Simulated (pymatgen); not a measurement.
# X-ray and neutron powder patterns of TiO₂

TiO₂ (space group I4/m, No. 87), a = 8.702 Å and c = 3.775 Å (computed by DFT). The two patterns below are simulations from the same structure, for X-rays of 0.6199 Å and neutrons of 1.1545 Å (without magnetic scattering). The axis Q = 4π sin θ/λ doesn’t depend on the wavelength, so lines of the same planes stand at the same place.

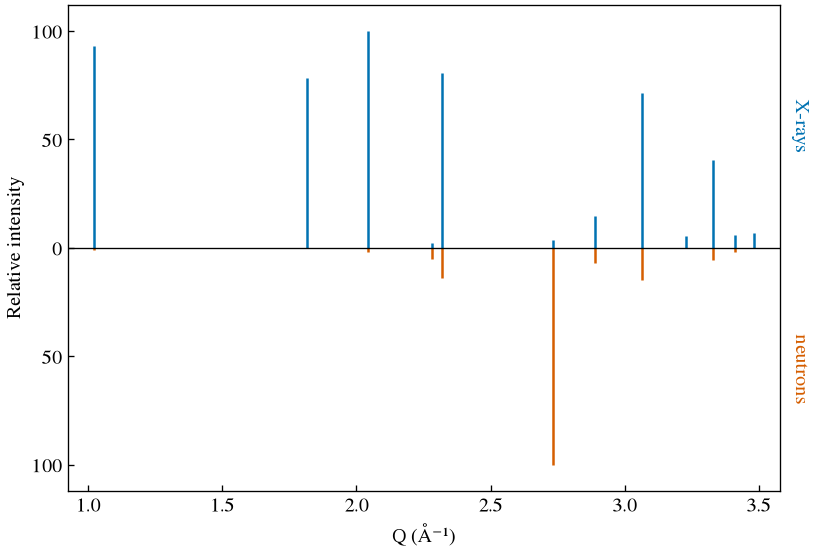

In the range that both cover, (220) (d = 3.076 Å) is the strongest line with X-rays and (301) (d = 2.300 Å) with neutrons. (301) goes from 3 % with X-rays to 100 % with neutrons. (220) goes from 100 % with X-rays to 2 % with neutrons. X-rays scatter from electrons, so Ti with 22 of them outweighs O with 8, and the atoms' scattering falls off towards high Q. Neutrons scatter from nuclei, without such a fall-off, and with scattering lengths that have nothing to do with the number of electrons: −3.4 fm for Ti and 5.8 fm for O. The negative sign of Ti means a phase opposite to that of the other nuclei. Both patterns are scaled to their strongest line in the range shown; lines under about 2 % are missing. TiO₂ normally takes another structure (P4₂/mnm).

What the underlying runs cost (pymatgen, TiO2), all on 1 thread of Arm Neoverse V2, shared host:

| run | wall time |
| --- | --- |
| X-ray powder pattern | 1.2 s |
| neutron powder pattern | 1.2 s |
